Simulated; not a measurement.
## FeP: single-point calculation

- system: FeP (Pna2₁, 8 atoms in the cell)
- method: DFT PBEsol, scalar-relativistic, plane waves, PAW, spin-polarised

The structure derives from an entry of the Crystallography Open Database. Figures and captions count atoms from 1; the log counts them from 0 in places.

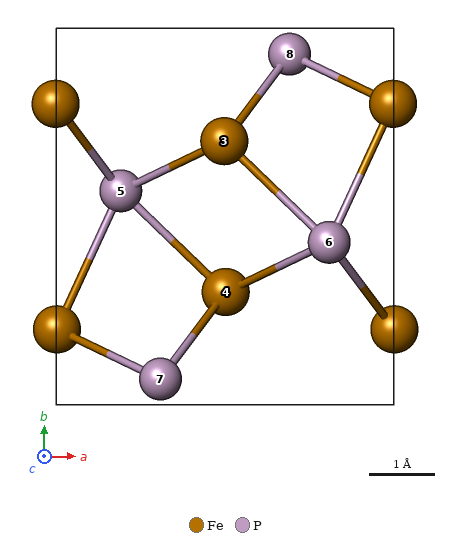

*The structure (ball-and-stick view of the cell of the calculation, along the c axis; atoms are numbered from 1 in the order of the input).*

## Input
```yaml
crystal:
  lattice:
    - [5.193, 0.0, 0.0]
    - [0.0, 5.792, 0.0]
    - [0.0, 0.0, 3.099]
  atoms:
    - { symbol: Fe, position: [0.002, 0.2004, 0.25], spin: 4.0 }
    - { symbol: Fe, position: [0.998, 0.7996, 0.75], spin: 4.0 }
    - { symbol: Fe, position: [0.498, 0.7004, 0.75], spin: 4.0 }
    - { symbol: Fe, position: [0.502, 0.2996, 0.25], spin: 4.0 }
    - { symbol: P, position: [0.1912, 0.5684, 0.296] }
    - { symbol: P, position: [0.8088, 0.4316, 0.796] }
    - { symbol: P, position: [0.3088, 0.0684, 0.796] }
    - { symbol: P, position: [0.6912, 0.9316, 0.296] }
magnetization:
  spin_polarized: true
basis:
  ecutwfc: 420
  fft_grid_basis: typed
kpoints:
  mp_grid: { grid: [8, 6, 12] }
hamiltonian:
  xc: pbesol
  pseudopotentials: { kind: paw }
scf:
  occupations: { method: gaussian, width: 0.05 }
output:
  forces: true
  stress: true
  eigenvalues: true
  bader: true
  write_density: true
  volumetric_format: npy
  populations: true
  elf: true
```

Machine: 2 threads of Arm Neoverse N1, 98 GiB of memory available, shared host.

Run as:
```bash
dft run input.yaml --threads 2 --pin off --max-ram 4096MiB --backend cpu --events-out ev --progress --plain --runs-dir out
```

## Output
```
Engine: dft, aarch64-unknown-linux-gnu
Pseudopotentials: kind: paw
Pseudopotential: Fe, paw, valence charge 16, recommended cutoff 420 eV (normal), Fe.paw
Pseudopotential: P, paw, valence charge 5, recommended cutoff 420 eV (normal), P.paw
Functional definition: PBEsol
  exchange = pbesol_x
  correlation = pbesol_c
Crystal: 8 atoms, lattice volume = 93.211 Å³
Basis set: ecut = 420 eV, 1821 PW (Γ), exchange–correlation on 72×80×48 points (8 copies of the dense FFT grid, shifted against one another)
Bands: 60, of which v1, the nominal top of the filled ones, is band 42 counted from 1 (41 counted from 0)
Symmetry: 4 space group operations
Space group: Pna21 (ITA 33), of the structure as read, at distance tolerance 4.5e-5 Å
Magnetic group: BNS 33.144 (UNI 242), of the structure as read, at distance tolerance 4.5e-5 Å
k-points: 140 of 576 (time reversal used)
Non-local potential: Fe, projectors of the file, l = 0: 3, l = 1: 2, l = 2: 3, l = 3: 1
Non-local potential: P, projectors of the file, l = 0: 2, l = 1: 2, l = 2: 2
PAW form: soft (Blöchl's): semilocal exchange-correlation on the pseudo side does not see the compensation charge
PAW frozen core: Fe, regenerated for the run's functional, and the local potential with it (the file was generated under x = pbe(κ = 0.804, μ = 0.2195149727645171), c = pbe(β = 0.06672455060314922))
PAW frozen core: P, regenerated for the run's functional, and the local potential with it (the file was generated under x = pbe(κ = 0.804, μ = 0.2195149727645171), c = pbe(β = 0.06672455060314922))
PAW one-centre angular grid: Fe, 590 points (default); XC on 64 Gauss nodes
PAW one-centre angular grid: P, 110 points (default); XC on 64 Gauss nodes
Initial density: superposition of atomic densities (chi_scale 0.1, normalization cell)
Starting moments: Σ|m| = 16 μB on 4 of 8 sites
Initial wavefunctions: pseudopotential atomic-orbital guess
Functional: x = pbesol(κ = 0.804, μ = 0.12345679012345678), c = pbesol(β = 0.046)
SCF iter   1: F=—  HF=-20763.647410 eV  |F-HF|=—  |Δ(HF+E_count)|=         —  Δρ=2.69e-1 (↑2.69e-1 ↓1.76e-1)  dr2=7.15e0  dr2_m=4.14e1  M=3.566 μB ∫|m|=4.801 μB  β_m=0.30  ethr=3.10e-3  ⟨swp⟩=6.5  Hψ=67058  notcnv=0  defer=70
Mixer restart at iter 1: flushing history
preconditioner: auto → Kerker (q_TF=auto, 2.681 Å⁻¹)  [metal: Δε(μ)=0.003 eV  Ē_g=8.959 eV  σ=0.050 eV  W_gap=0.03  n_scr=38 (ndim 8)  ℏωp=27.7 eV  f_vac=0.000  D(μ)=4.05/eV (n_scr^D=38)]
spin=Collinear: Kerker preconditioning applied to the charge; magnetization (m = ρ↑ − ρ↓) channel mixes plain (no charge-response kernel on spin).
SCF iter   2: F=—  HF=-20758.318473 eV  |F-HF|=—  |Δ(HF+E_count)|=    5.33e0  Δρ=1.65e-1 (↑1.65e-1 ↓1.57e-1)  dr2=9.88e-1  dr2_m=2.18e1  M=3.319 μB ∫|m|=4.489 μB  β_m=0.62  ethr=3.10e-3  ⟨swp⟩=2.7  Hψ=29249  notcnv=0  defer=2209
SCF iter   3: F=—  HF=-20763.163177 eV  |F-HF|=—  |Δ(HF+E_count)|=    4.84e0  Δρ=9.30e-2 (↑9.30e-2 ↓2.51e-2)  dr2=3.20e0  dr2_m=2.44e0  M=1.894 μB ∫|m|=2.622 μB  β_m=0.59  ethr=1.18e-3  ⟨swp⟩=3.5  Hψ=37173  notcnv=0  defer=2213
SCF iter   4: F=—  HF=-20761.242277 eV  |F-HF|=—  |Δ(HF+E_count)|=    1.92e0  Δρ=1.65e-2 (↑8.00e-3 ↓1.65e-2)  dr2=7.15e-1  dr2_m=3.07e-2  M=1.636 μB ∫|m|=2.142 μB  β_m=0.73  ethr=1.18e-3  ⟨swp⟩=3.0  Hψ=36575  notcnv=0  defer=2203
SCF iter   5: F=—  HF=-20761.024857 eV  |F-HF|=—  |Δ(HF+E_count)|=   2.17e-1  Δρ=1.26e-2 (↑5.33e-3 ↓1.26e-2)  dr2=1.96e-1  dr2_m=1.50e-2  M=1.569 μB ∫|m|=1.886 μB  β_m=0.87  ethr=8.51e-4  ⟨swp⟩=2.3  Hψ=24952  notcnv=0  defer=2211
SCF iter   6: F=—  HF=-20761.093733 eV  |F-HF|=—  |Δ(HF+E_count)|=   6.89e-2  Δρ=7.02e-3 (↑5.40e-3 ↓7.02e-3)  dr2=1.12e-1  dr2_m=7.31e-4  M=1.607 μB ∫|m|=1.938 μB  β_m=0.93  ethr=2.33e-4  ⟨swp⟩=2.0  Hψ=21776  notcnv=0  defer=2205
SCF iter   7: F=—  HF=-20761.095767 eV  |F-HF|=—  |Δ(HF+E_count)|=   2.03e-3  Δρ=1.29e-3 (↑1.29e-3 ↓1.22e-3)  dr2=4.81e-3  dr2_m=5.30e-6  M=1.624 μB ∫|m|=1.965 μB  β_m=0.97  ethr=1.33e-4  ⟨swp⟩=2.0  Hψ=22746  notcnv=0  defer=2205
SCF iter   8: F=—  HF=-20761.095732 eV  |F-HF|=—  |Δ(HF+E_count)|=   3.49e-5  Δρ=1.33e-4 (↑1.33e-4 ↓1.08e-4)  dr2=4.87e-5  dr2_m=2.06e-7  M=1.626 μB ∫|m|=1.966 μB  β_m=0.98  ethr=5.73e-6  ⟨swp⟩=2.3  Hψ=24663  notcnv=0  defer=2205
SCF iter   9: F=—  HF=-20761.095745 eV  |F-HF|=—  |Δ(HF+E_count)|=   1.32e-5  Δρ=3.91e-5 (↑3.91e-5 ↓1.79e-5)  dr2=2.76e-6  dr2_m=1.46e-7  M=1.626 μB ∫|m|=1.966 μB  β_m=0.99  ethr=5.80e-8  ⟨swp⟩=2.0  Hψ=25830  notcnv=0  defer=2205
SCF iter  10: F=—  HF=-20761.095745 eV  |F-HF|=—  |Δ(HF+E_count)|=   1.63e-7  Δρ=2.10e-5 (↑2.10e-5 ↓1.60e-5)  dr2=1.25e-6  dr2_m=6.60e-9  M=1.626 μB ∫|m|=1.966 μB  β_m=1.00  ethr=3.29e-9  ⟨swp⟩=1.1  Hψ=16960  notcnv=0  defer=2205
SCF iter  11: F=—  HF=-20761.095745 eV  |F-HF|=—  |Δ(HF+E_count)|=   1.34e-7  Δρ=4.95e-6 (↑4.95e-6 ↓2.16e-6)  dr2=3.84e-8  dr2_m=1.81e-9  M=1.626 μB ∫|m|=1.966 μB  β_m=0.95  ethr=1.49e-9  ⟨swp⟩=2.1  Hψ=19040  notcnv=0  defer=2205
SCF iter  12: F=-20761.095745 eV  HF=-20761.095745 eV  |F-HF|=7.26e-9  |Δ(HF+E_count)|=   8.57e-9  Δρ=1.66e-6 (↑1.23e-6 ↓1.66e-6)  dr2=7.75e-9  dr2_m=6.03e-11  M=1.626 μB ∫|m|=1.966 μB  ethr=4.58e-11  ⟨swp⟩=8.1  Hψ=71570  notcnv=0
SCF 1 converged in 12 iterations: F = -20761.095745 eV  dr2 = 7.75e-9
  greatest PAW one-centre occupation: 1.001 electrons in one spin orbital (limit 2), on the Fe atom at site 1 (counted from 0), in its partial waves of l = 1
```

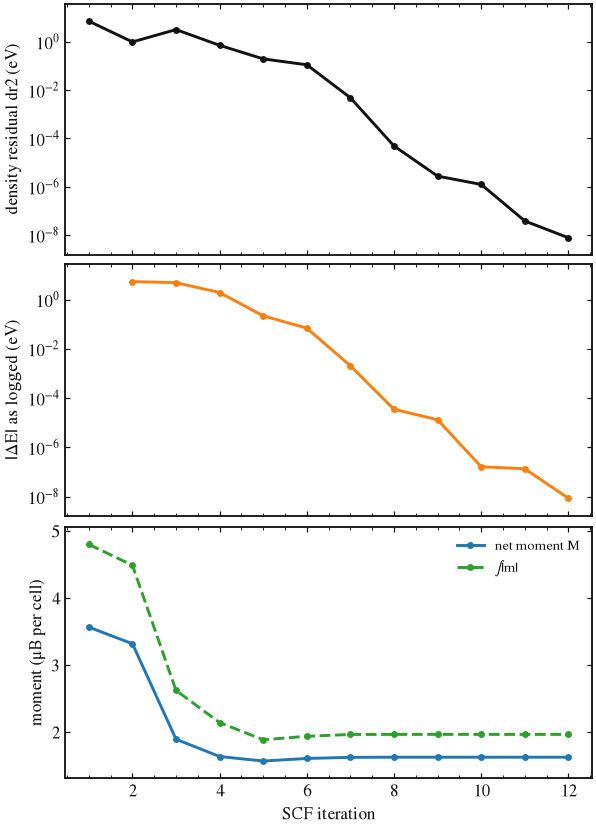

*Convergence of the self-consistent field: density residual dr2, size of the energy change and magnetic moment against the SCF iteration.*

The residual comes down, with one marked jump up, by a factor of about 3, at step 3. The net moment goes from 3.6 to 1.6 μB per cell.

```
WARN: an SCF from antiferromagnetic starting moments (4.00, -4.00, -4.00, 4.00, 0.00, 0.00, 0.00, 0.00 Bohr magnetons, atom by atom) was not made, by what the run has read of turns of its moments that order reads lower: the deck asks for what bars it, or types moments that do (magnetization.spin_polarized, in the input reference, names some of the keys), or the run goes by scf.lower_state_search: light, the default, which as a rule tries one only behind a close that has lost an order of both signs, or on which an open d or half-filled 4f shell of a PAW file has lost a moment that was set nearer to Hund's than to what is left; or, under a Hubbard U, one that names an f shell that the input leaves bare beside given moments, or a larger moment for a shell of low spin that is given one. standard, with a start from the atoms, tries one behind each close (in a relaxation, ahead of its steps or at their end). To set out from that order, type those moments (crystal.atoms[].spin; where shells were raised to Hund's moment, beside crystal.symmetry.detect: false) under scf.lower_state_search: light. The bands of the close that named these starting moments, or of the one ahead of a search that led to it (under cold or Methfessel-Paxton smearing those of the Gaussian ahead of it) read a cost of -76.79 meV for the turn to them, carried on from a small turn (-76.79 by the pairs of d shells alone)
SCF converged after 12 iterations
Magnetization: 1.6263 μB (42.8132 up, 41.1868 down)
Absolute magnetization: 1.9661 μB (∫|ρ↑−ρ↓|, with the PAW one-centre terms)
Spin contamination: 0.0292 ħ² per cell (⟨S²⟩ above its minimum at these occupations)
Per-site moments (μB) at R_I (Å): [(0.42575065347382346, 0.901791393697057), (0.4257506534738232, 0.901791393697057), (0.4257506534738233, 0.9017913936970567), (0.42575065347382346, 0.901791393697057), (-0.019167538960432527, 0.901791393697057), (-0.019167538960432752, 0.901791393697057), (-0.019167538960432523, 0.901791393697057), (-0.01916753896043285, 0.9017913936970567)]
Free energy (F): -20761.095745 eV
Harris-Foulkes:  -20761.095745 eV  (|F-HF|=7.26e-9)
Internal energy: -20761.091202 eV  (E = F + TS)
E sigma→0 (E₀):  -20761.093474 eV
Entropy (-TS):   -0.004543 eV (-0.568 meV/atom)
Fermi energy:    16.081497 eV
--- Per-component energies (eV) ---
  E_band       = -835.123298
  E_kinetic    = 1722.480769
  E_local      = -10590.612085  (includes V_loc(G=0)·N_el)
  E_nonlocal   = 994.610365
  E_hartree    = 4557.697246
  E_xc         = -726.510280
  E_vxc        = -867.247688  (∫ρ·V_xc dr)
  E_paw        = -7549.010396  (= ΣΔE_a)
  E_vpaw       = -1209.763946  (= ΣTr[D̂ρ^β])
  E_aug_tail   = 0.003418  (compensation charges beyond the density's cutoff)
  E_ewald      = -9170.651431
  E_core_change = 0.901191  (= ΣΔE_core)
  E_smearing   = -0.004543  (= −TS)
  E_closure    = 0.000000  (closes the sum)
  Σ components = -20761.095745   (vs F -20761.095745, Δ=0.00e0)
--- Forces (eV/Å), atoms counted from 1 ---
  atom   1  Fe    -0.10766934     0.11423520     1.05448056
  atom   2  Fe     0.10766934    -0.11423520     1.05448056
  atom   3  Fe     0.10766934     0.11423520     1.05448056
  atom   4  Fe    -0.10766934    -0.11423520     1.05448056
  atom   5  P      0.10526243    -0.20116506    -1.05448475
  atom   6  P     -0.10526243     0.20116506    -1.05448475
  atom   7  P     -0.10526243    -0.20116506    -1.05448475
  atom   8  P      0.10526243     0.20116506    -1.05448475
  max |Σ_I F_I| component: 1.68e-5 eV/Å
--- Stress (GPa, compression-positive) ---
      -11.915564      -0.000000      -0.000000
       -0.000000     -12.022104      -0.000000
       -0.000000      -0.000000     -11.671539
  P = ⅓ Tr σ = -11.8697 GPa (-118.697 kbar)
--- Band table (eV; the first three rows and the last of 280) ---
  k-point 0 ↑: bands = ["-70.7540", "-70.7470", "-70.7404", "-70.7334", "-37.0838", "-37.0701", "-37.0698", "-37.0636", "-37.0606", "-37.0495", "-37.0006", "-36.9691", "-36.8877", "-36.8480", "-36.8109", "-36.7941", "1.1402", "3.5141", "5.4010", "5.4459", "8.5960", "8.6343", "10.7581", "11.1922", "11.4376", "12.2992", "12.3963", "12.3963", "12.7023", "13.0420", "13.6314", "13.6806", "14.2098", "14.2285", "14.2513", "14.3236", "14.8181", "14.9578", "15.2074", "15.2762", "15.3244", "15.6591", "15.6926", "16.3226", "17.4172", "17.5632", "19.0149", "19.1933", "19.2058", "19.3045", "20.1201", "20.8922", "21.7423", "22.3980", "23.1674", "24.1282", "24.3671", "24.4279", "25.1100", "25.2183"]
  k-point 1 ↑: bands = ["-70.7538", "-70.7471", "-70.7401", "-70.7334", "-37.0855", "-37.0718", "-37.0702", "-37.0661", "-37.0600", "-37.0512", "-36.9996", "-36.9693", "-36.8868", "-36.8485", "-36.8105", "-36.7943", "1.2409", "3.5896", "5.4694", "5.4877", "8.6683", "8.7208", "10.8202", "11.1174", "11.4896", "12.0372", "12.1806", "12.3530", "12.7602", "13.0208", "13.5751", "13.6089", "14.0825", "14.2086", "14.2402", "14.3239", "14.6576", "15.0440", "15.2484", "15.2607", "15.3520", "15.6044", "15.6899", "16.3542", "17.4002", "17.6760", "18.4493", "18.7641", "19.1663", "19.7716", "20.2145", "20.2148", "22.3422", "22.8603", "23.2365", "23.9694", "24.1255", "24.4608", "24.9986", "26.0650"]
  k-point 2 ↑: bands = ["-70.7532", "-70.7471", "-70.7395", "-70.7335", "-37.0900", "-37.0766", "-37.0729", "-37.0710", "-37.0588", "-37.0551", "-36.9967", "-36.9698", "-36.8843", "-36.8500", "-36.8095", "-36.7949", "1.5404", "3.8124", "5.6035", "5.6509", "8.8719", "8.9592", "10.9515", "10.9886", "11.1459", "11.4365", "12.0260", "12.2379", "12.8796", "12.9268", "13.3807", "13.4034", "13.7928", "14.0673", "14.2588", "14.4085", "14.4677", "15.0827", "15.1928", "15.2841", "15.5308", "15.5359", "15.6709", "16.4319", "17.3050", "17.8223", "17.8266", "18.0369", "19.2456", "19.4549", "20.0150", "20.1532", "21.6843", "23.3809", "23.6854", "24.0825", "25.1147", "25.1418", "25.2299", "25.2631"]
  k-point 139 ↓: bands = ["-70.2423", "-70.2423", "-70.2422", "-70.2422", "-36.5842", "-36.5842", "-36.5832", "-36.5832", "-36.5048", "-36.5048", "-36.5035", "-36.5035", "-36.3991", "-36.3991", "-36.3987", "-36.3987", "5.0878", "5.0878", "5.0995", "5.0995", "8.7762", "8.7762", "8.8657", "8.8657", "12.0976", "12.0976", "12.2995", "12.2995", "12.7401", "12.7401", "12.7876", "12.7876", "14.2807", "14.2807", "14.4770", "14.4770", "15.4261", "15.4261", "15.5231", "15.5231", "16.3595", "16.3595", "16.3795", "16.3795", "18.0871", "18.0871", "18.4659", "18.4659", "19.1416", "19.1416", "19.3045", "19.3045", "21.4100", "21.4100", "21.7600", "21.7600", "23.1009", "23.1009", "23.1637", "23.1637"]
--- Löwdin populations: 8 sites ---
  site symbol       q [e]    m [muB]
     0     Fe     15.7657     0.4455
     1     Fe     15.7657     0.4455
     2     Fe     15.7657     0.4455
     3     Fe     15.7657     0.4455
     4      P      4.9459    -0.0279
     5      P      4.9459    -0.0279
     6      P      4.9459    -0.0279
     7      P      4.9459    -0.0279
  spilling = 0.013731 (of n_electrons = 84.000000)
--- Bader charges: 8 sites ---
  site symbol  charge [e]  shift [e]    m [muB]
     0     Fe      0.3071     0.0083     0.4453
     1     Fe      0.3071     0.0083     0.4453
     2     Fe      0.3071     0.0083     0.4453
     3     Fe      0.3071     0.0083     0.4453
     4      P     -0.3071     0.0083    -0.0387
     5      P     -0.3071     0.0083    -0.0387
     6      P     -0.3071     0.0083    -0.0387
     7      P     -0.3071     0.0083    -0.0387
  estimated error of the sums over rays = 7.3e-4 e
```

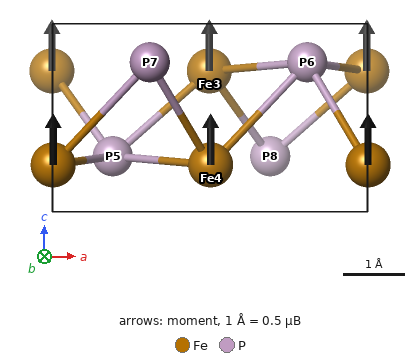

*Magnetic moments of the sites as black arrows (ball-and-stick view of the cell of the calculation, along the b axis; atoms are numbered from 1 in the order of the input); small moments hardly show. The run is collinear, so the axis drawn is arbitrary.*

Site moments: all 4 Fe atoms (0.43 μB). They are counted near the atoms and needn't add up to the moment of the cell.

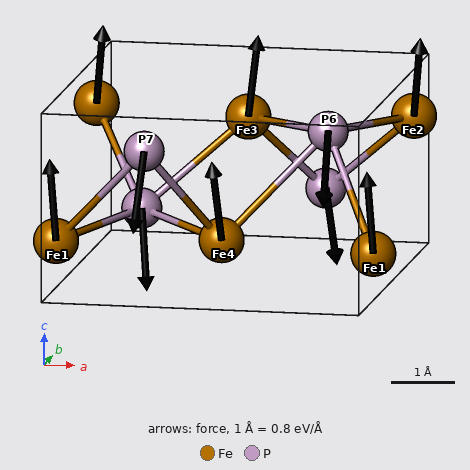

*Forces on the atoms as black arrows (ball-and-stick view of the cell of the calculation, seen slightly off an axis; atoms are numbered from 1 in the order of the input).*

The largest act on all 4 P atoms (1.08 eV/Å); all 4 Fe atoms (1.07 eV/Å). The geometry is not a stationary point of this energy.

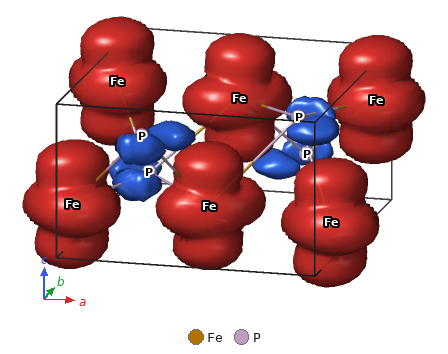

*Isosurfaces of the spin density (up minus down) at +0.008 (red) and −0.008 e/Å³ (blue), seen slightly off an axis. Sticks mark near contacts. The outline is the cell set on symmetry axes.*

The cell of the calculation (8 atoms) carries 1.6 μB net. In a PAW calculation such maps are meaningful between the atoms, not at the nuclei.

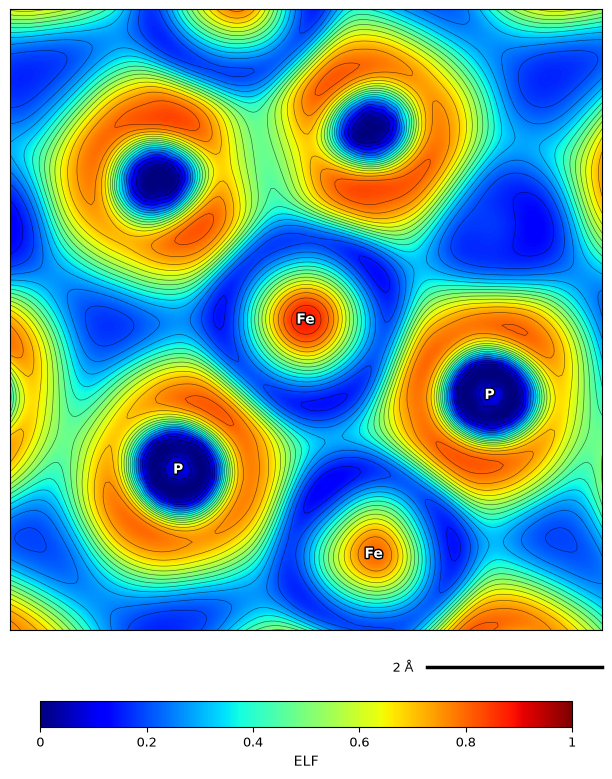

*Electron localisation function on the (111) plane of the conventional cell.*

Fe–P (2.25 Å): the ELF is about 0.45 at the midpoint. Fe–P (2.45 Å): the ELF is about 0.45 at the midpoint. The strong features right at Fe lie inside the PAW spheres (semicore, d or f shells) and say nothing about bonding.

## Key numbers

```csv
quantity,value
outcome,converged
space group (tolerance 0.01 Å),Pna2₁ (33)
electrons treated,84
free energy,−20761.0957 eV
Fermi energy,16.081 eV
gap on the k-point mesh,none (metallic)
net moment of the cell,1.63 μB
integrated absolute moment,1.97 μB
pressure,−11.87 GPa
largest force (length of the vector),1.079 eV/Å
wall time,5.9 min (CPU time 12 min)
peak memory,1.2 GiB
```

## Notes

The electronic state found may not be the lowest one. Warnings of the run: another magnetic order may lie lower. The cell is under a tension of 11.9 GPa at this level, so it is not at its equilibrium volume.
